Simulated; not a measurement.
ZnFe

```xyz
2
Lattice="2.6236 0.0000 0.0000 0.0000 2.6236 0.0000 0.0000 0.0000 3.9951" Properties=species:S:1:pos:R:3 pbc="T T T"
Zn    1.3118    1.3118    1.9975
Fe    0.0000    0.0000    0.0000
```

Space group P4/mmm; a structure from a database of computed crystals, not necessarily the ambient phase; computed pressure about −21 GPa in this cell; computed without spin polarisation.

All numbers below come from an electronic-structure code, DFT, r2SCAN, PAW with the program's default frozen-core files, scalar-relativistic.

### Predict the valence pseudo-density and electron localisation function between the atoms.

Zn–Fe (2.73 Å): the density is about 0.22 e/Å³ at the midpoint; the ELF is about 0.30 at the midpoint; no shared electron pair shows on this line.

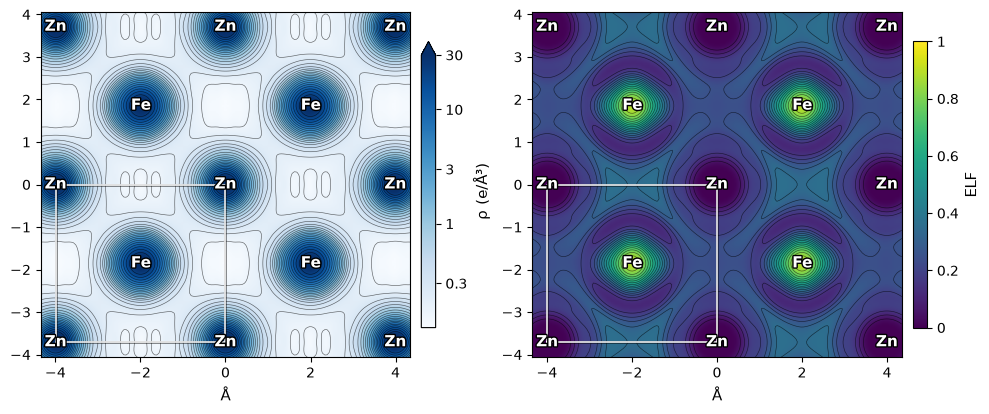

Computed valence pseudo-density and electron localisation function on the (110) plane of the conventional cell, in this order. 

Run time: the run behind this (2 atoms in its input) took 12 s on one thread of Arm Neoverse V1, with a peak memory of 0.39 GiB. The host was shared, and the program was a development build.
